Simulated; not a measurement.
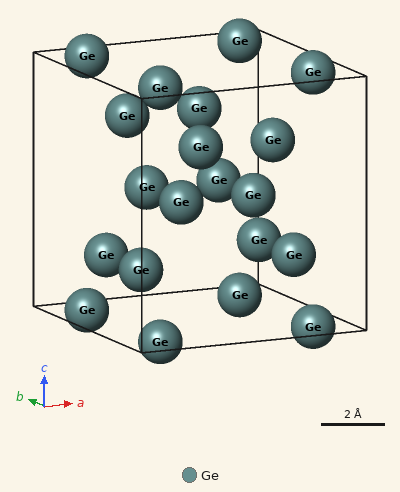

The structure (spheres-only view of the cell 2 times as large as that of the calculation, set on its symmetry axes, seen at an oblique angle).

# Ge: single-point calculation

Ge (I4₁/amd, 8 atoms in the cell), computed with DFT, PBE, plane waves, PAW, no spin polarisation.

The structure was made by a generator, so it may or may not be a known phase.

Input:
```yaml
crystal:
  lattice:
    - [-3.9688668345, 3.9688668345, 4.1337246776]
    - [3.9688668345, -3.9688668345, 4.1337246776]
    - [3.9688668345, 3.9688668345, -4.1337246776]
  atoms:
    - { symbol: Ge, position: [0.5897687252, 0.4102312748, 0.5] }
    - { symbol: Ge, position: [0.1602312748, 0.1602312748, 0.3204625495] }
    - { symbol: Ge, position: [0.8397687252, 0.8397687252, 0.6795374504] }
    - { symbol: Ge, position: [0.9102312748, 0.0897687252, 0.5] }
    - { symbol: Ge, position: [0.1602312748, 0.8397687252, 0.0] }
    - { symbol: Ge, position: [0.5897687252, 0.0897687252, 0.1795374505] }
    - { symbol: Ge, position: [0.9102312748, 0.4102312748, 0.8204625496] }
    - { symbol: Ge, position: [0.8397687252, 0.1602312748, 0.0] }
basis:
  ecutwfc: 420
kpoints:
  mp_grid: { grid: [8, 8, 8] }
hamiltonian:
  xc: pbe
scf:
  occupations: { method: gaussian, width: 0.1 }
  algorithm: direct_min
output:
  forces: true
  eigenvalues: true
  stress: true
```

Hardware: 1 thread of Arm Neoverse V1, 24 GiB of memory available, shared host.

Launched with:
```bash
dft run input.yaml --threads 1 --pin off --max-ram 2560MiB --backend cpu --events-out ev --progress --plain --runs-dir out
```

The program's output:
```
Engine: dft, aarch64-unknown-linux-gnu
Pseudopotentials: kind: paw
Pseudopotential: Ge, paw, valence charge 14, recommended cutoff 420 eV (normal), Ge.paw
Functional definition: PBE
  parameter kappa = 0.804
  parameter beta = 0.06672455060314922
  exchange = pbe_x(kappa = kappa, mu = beta*pi^2/3)
  correlation = pbe_c(beta = beta)
Crystal: 8 atoms, lattice volume = 260.456 Å³
Basis set: ecut = 420 eV, 5097 PW (Γ), exchange–correlation on 96×96×96 points (8 copies of the dense FFT grid, shifted against one another)
Bands: 68, of which v1, the nominal top of the filled ones, is band 56 counted from 1 (55 counted from 0)
Symmetry: 16 space group operations
Space group: I41/amd (ITA 141), of the structure as read, at distance tolerance 6.4e-5 Å
k-points: 59 of 512
Non-local potential: Ge, projectors of the file, l = 0: 2, l = 1: 2, l = 2: 3, l = 3: 1
PAW form: soft (Blöchl's): semilocal exchange-correlation on the pseudo side does not see the compensation charge
PAW one-centre angular grid: Ge, 590 points (default); XC on 64 Gauss nodes
Initial density: superposition of atomic densities (neutral atoms: chi_scale 0, normalization atom), corrected by the library's trained network
Initial wavefunctions: pseudopotential atomic-orbital guess
Functional: x = pbe(κ = 0.804, μ = 0.2195149727645171), c = pbe(β = 0.06672455060314922)
SCF iter   1: F=—  HF=-34357.600229 eV  |F-HF|=—  |Δ(HF+E_count)|=         —  Δρ=2.29e-3  dr2=2.63e-2  ethr=1.77e-3  ⟨swp⟩=7.8  Hψ=15364  notcnv=0
preconditioner: auto → Resta (q_TF=auto, 2.370 Å⁻¹)  ε∞=2.2  [insulator: Δε(μ)=0.438 eV  Ē_g=21.995 eV  σ=0.100 eV  W_gap=0.85  n_scr=54 (ndim 8)  ℏωp=24.4 eV  f_vac=0.300  D(μ)=0.09/eV (n_scr^D=0)  ε∞_Penn≈2.2]
SCF iter   2: F=—  HF=-34357.599476 eV  |F-HF|=—  |Δ(HF+E_count)|=   7.52e-4  Δρ=6.74e-4  dr2=3.16e-3  ethr=2.35e-5  ⟨swp⟩=3.9  Hψ=8926  notcnv=0  defer=2
iter 3 solved again at ethr=8.01e-9 eV; its pass at ethr=2.82e-6 eV (dr2=8.97e-6 eV) is discarded
SCF iter   3: F=—  HF=-34357.598507 eV  |F-HF|=—  |Δ(HF+E_count)|=   9.70e-4  Δρ=4.69e-5  dr2=1.06e-5  ethr=8.01e-9  ⟨swp⟩=4.7  Hψ=21359  notcnv=0
SCF iter   4: F=—  HF=-34357.598504 eV  |F-HF|=—  |Δ(HF+E_count)|=   2.45e-6  Δρ=7.65e-6  dr2=1.39e-7  ethr=8.01e-9  ⟨swp⟩=3.0  Hψ=8061  notcnv=0
SCF iter   5: F=-34357.598504 eV  HF=-34357.598504 eV  |F-HF|=9.77e-9  |Δ(HF+E_count)|=   6.06e-8  Δρ=1.38e-6  dr2=3.42e-9  ethr=1.24e-10  ⟨swp⟩=4.0  Hψ=11893  notcnv=0
SCF 1 converged in 5 iterations: F = -34357.598504 eV  dr2 = 3.42e-9
  Residual-converged pass: ⟨swp⟩=3.0  Hψ=6328  notcnv=0  max |occ|·‖R‖ = 6.6e-6 eV (tolerance 6.7e-6 eV)  dr2=3.45e-9  dr2_onsite=8.95e-9  max |Δocc| = 3.7e-10
  greatest PAW one-centre occupation: 0.998 electrons in one spin orbital (limit 2), on the Ge atom at site 7 (counted from 0), in its partial waves of l = 2
```

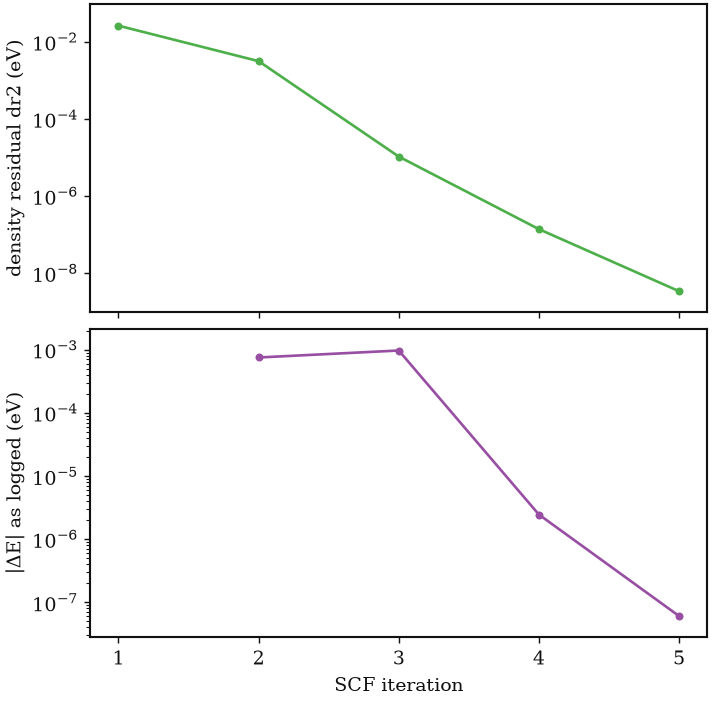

Convergence of the self-consistent field: density residual dr2 and size of the energy change against the SCF iteration. The residual falls at every step.

```
SCF converged after 5 iterations
Stability not checked: this state was not tested for a lower state beside it, because a direct minimisation reached the state, and no test of it is asked (direct_minimisation; see scf.lower_state_search)
Free energy (F): -34357.598504 eV
Harris-Foulkes:  -34357.598504 eV  (|F-HF|=9.77e-9)
Internal energy: -34357.598038 eV  (E = F + TS)
E sigma→0 (E₀):  -34357.598271 eV
Entropy (-TS):   -0.000467 eV (-0.058 meV/atom)
Fermi energy:    4.467575 eV
--- Per-component energies (eV) ---
  E_band       = -1609.542839
  E_kinetic    = 884.316753
  E_local      = -25059.410203  (includes V_loc(G=0)·N_el)
  E_nonlocal   = 3340.013469
  E_hartree    = 11112.883170
  E_xc         = -600.742703
  E_vxc        = -511.208828  (∫ρ·V_xc dr)
  E_paw        = -16151.075958  (= ΣΔE_a)
  E_vpaw       = -2489.033448  (= ΣTr[D̂ρ^β])
  E_aug_tail   = 0.002631  (compensation charges beyond the density's cutoff)
  E_ewald      = -7883.585196
  E_smearing   = -0.000467  (= −TS)
  E_closure    = 0.000000  (closes the sum)
  Σ components = -34357.598504   (vs F -34357.598504, Δ=0.00e0)
--- Forces (eV/Å), atoms counted from 1 ---
  atom   1  Ge    -0.00554658     0.00554658     0.00000000
  atom   2  Ge    -0.00554658    -0.00554658    -0.00000000
  atom   3  Ge     0.00554658     0.00554658     0.00000000
  atom   4  Ge     0.00554658    -0.00554658     0.00000000
  atom   5  Ge     0.00554658    -0.00554658    -0.00000000
  atom   6  Ge     0.00554658     0.00554658     0.00000000
  atom   7  Ge    -0.00554658    -0.00554658    -0.00000000
  atom   8  Ge    -0.00554658     0.00554658     0.00000000
  max |Σ_I F_I| component: 2.08e-17 eV/Å
--- Stress (GPa, compression-positive) ---
       -0.023403       0.000000       0.000000
        0.000000      -0.023403      -0.000000
        0.000000       0.000000       0.029023
  P = ⅓ Tr σ = -0.0059 GPa (-0.059 kbar)
--- Band table (eV; the first three rows and the last of 59) ---
  k-point 0: bands = ["-20.0721", "-20.0402", "-20.0387", "-20.0387", "-20.0184", "-19.9908", "-19.9908", "-19.9890", "-19.9836", "-19.9761", "-19.9613", "-19.9353", "-19.9306", "-19.9174", "-19.9174", "-19.9060", "-19.9060", "-19.8952", "-19.8948", "-19.8948", "-19.8816", "-19.8701", "-19.8701", "-19.8642", "-19.8642", "-19.8568", "-19.8568", "-19.8403", "-19.8340", "-19.8040", "-19.8015", "-19.7979", "-19.7911", "-19.7911", "-19.7786", "-19.7635", "-19.7434", "-19.7434", "-19.7430", "-19.7275", "-7.3982", "-4.4815", "-4.4815", "-3.9897", "-3.6585", "-3.2838", "-3.2838", "-0.4524", "1.4446", "1.9963", "2.5514", "2.5514", "3.5865", "3.6101", "3.9267", "4.3079", "4.3079", "4.8166", "6.0346", "6.0346", "7.9332", "7.9332", "8.0488", "8.4012", "8.6029", "9.4571", "9.5312", "10.1179"]
  k-point 1: bands = ["-20.0700", "-20.0417", "-20.0415", "-20.0375", "-20.0136", "-19.9916", "-19.9908", "-19.9881", "-19.9861", "-19.9746", "-19.9595", "-19.9401", "-19.9340", "-19.9242", "-19.9185", "-19.9042", "-19.9021", "-19.8990", "-19.8957", "-19.8956", "-19.8766", "-19.8703", "-19.8679", "-19.8635", "-19.8630", "-19.8575", "-19.8574", "-19.8353", "-19.8307", "-19.8050", "-19.7998", "-19.7993", "-19.7940", "-19.7895", "-19.7781", "-19.7682", "-19.7447", "-19.7421", "-19.7405", "-19.7289", "-7.3464", "-4.9724", "-4.4546", "-3.7890", "-3.3715", "-3.3090", "-3.2709", "-0.2829", "1.4762", "1.9538", "2.4760", "2.7020", "2.8794", "3.4346", "3.7447", "4.3747", "4.8381", "4.9903", "6.0165", "6.0536", "7.4854", "7.9196", "8.3475", "8.3730", "9.0792", "9.0884", "9.5953", "9.7082"]
  k-point 2: bands = ["-20.0636", "-20.0462", "-20.0446", "-20.0348", "-20.0037", "-19.9983", "-19.9942", "-19.9883", "-19.9815", "-19.9702", "-19.9549", "-19.9500", "-19.9389", "-19.9355", "-19.9211", "-19.9144", "-19.9084", "-19.9013", "-19.8911", "-19.8842", "-19.8729", "-19.8715", "-19.8707", "-19.8612", "-19.8600", "-19.8575", "-19.8443", "-19.8270", "-19.8250", "-19.8123", "-19.8038", "-19.7993", "-19.7898", "-19.7867", "-19.7795", "-19.7774", "-19.7478", "-19.7394", "-19.7362", "-19.7330", "-7.1916", "-5.5865", "-4.3737", "-3.7241", "-3.5814", "-3.3767", "-2.4318", "0.1659", "1.3934", "1.9100", "2.0292", "2.3165", "3.0448", "3.0905", "3.2648", "4.3934", "5.2681", "5.4162", "6.1370", "6.1572", "7.0142", "7.6967", "8.2015", "8.2262", "9.1689", "9.3251", "9.4574", "9.5583"]
  k-point 58: bands = ["-20.0660", "-20.0660", "-20.0385", "-20.0385", "-19.9836", "-19.9836", "-19.9834", "-19.9834", "-19.9743", "-19.9743", "-19.9474", "-19.9474", "-19.9436", "-19.9436", "-19.9253", "-19.9253", "-19.9206", "-19.9206", "-19.8828", "-19.8828", "-19.8784", "-19.8784", "-19.8492", "-19.8492", "-19.8463", "-19.8463", "-19.8446", "-19.8446", "-19.8260", "-19.8260", "-19.8052", "-19.8052", "-19.7946", "-19.7946", "-19.7870", "-19.7870", "-19.7470", "-19.7470", "-19.7163", "-19.7163", "-6.1059", "-6.1059", "-5.5660", "-5.5660", "-1.7092", "-1.7092", "-0.7369", "-0.7369", "0.7637", "0.7637", "1.5821", "1.5821", "2.6901", "2.6901", "4.2502", "4.2502", "5.7710", "5.7710", "6.7466", "6.7466", "7.4562", "7.4562", "7.4782", "7.4782", "8.5237", "8.5237", "9.5777", "9.5777"]
```

Results in brief:

- outcome: converged
- space group (tolerance 0.01 Å): I4₁/amd (141)
- electrons treated: 112
- free energy: −34357.5985 eV
- Fermi energy: 4.468 eV
- gap on the k-point mesh: none (metallic)
- pressure: −0.01 GPa
- largest force (length of the vector): 0.008 eV/Å
- wall time: 3.6 min
- peak memory: 2 GiB

Settings chosen away from the usual ones: scf.algorithm set to direct_min.
